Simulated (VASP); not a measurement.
# Neighbours in Ti₆O, shell by shell

Ti₆O in the trigonal space group P3̄1m, a = 5.038 Å and c = 4.690 Å. The picture shows the structure after relaxing cell and atoms with PBEsol in VASP.

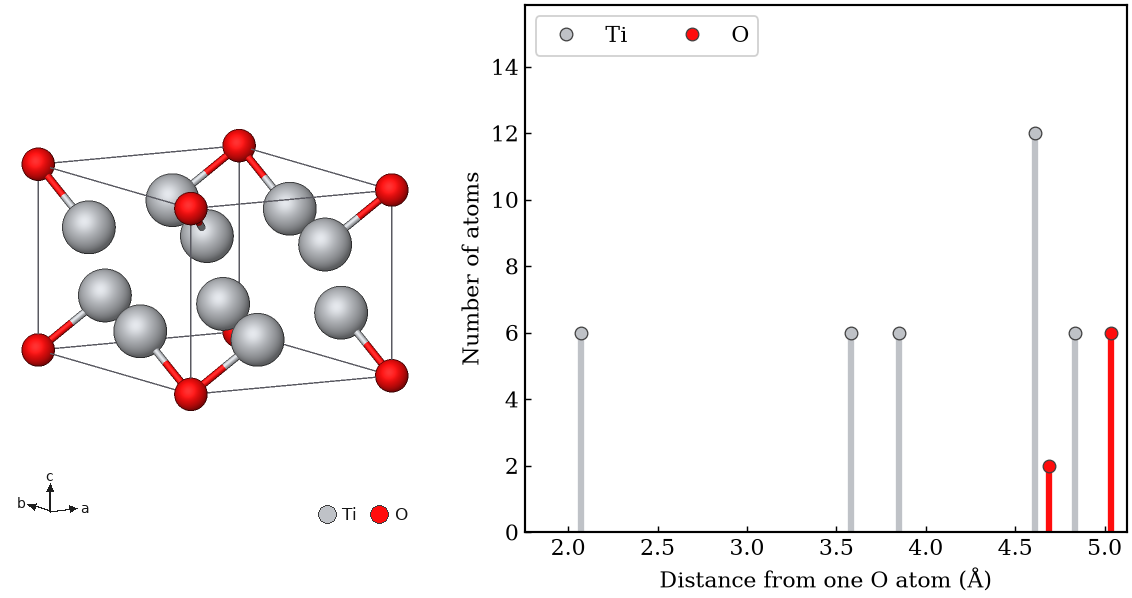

Counting outward from one O, the atoms come in shells: 6 Ti at 2.07 Å, 6 Ti at 3.58 Å, 6 Ti at 3.85 Å and 12 Ti at 4.61 Å. These are the distances at which a pair distribution function of the crystal peaks. The nearest other O atoms lie 4.69 Å away, 2.27 times as far as the first shell.

| distance (Å) | element | atoms |
| --- | --- | --- |
| 2.070 | Ti | 6 |
| 3.581 | Ti | 6 |
| 3.851 | Ti | 6 |
| 4.609 | Ti | 12 |
| 4.690 | O | 2 |
| 4.834 | Ti | 6 |
| 5.038 | O | 6 |

Measured cost: 58 s on 8 MPI ranks of AMD EPYC 7R43 (Zen 3), shared host (VASP, cell relaxation, PBEsol, Ti6O, 7 atoms, k-mesh 4×4×4, cutoff 520 eV).
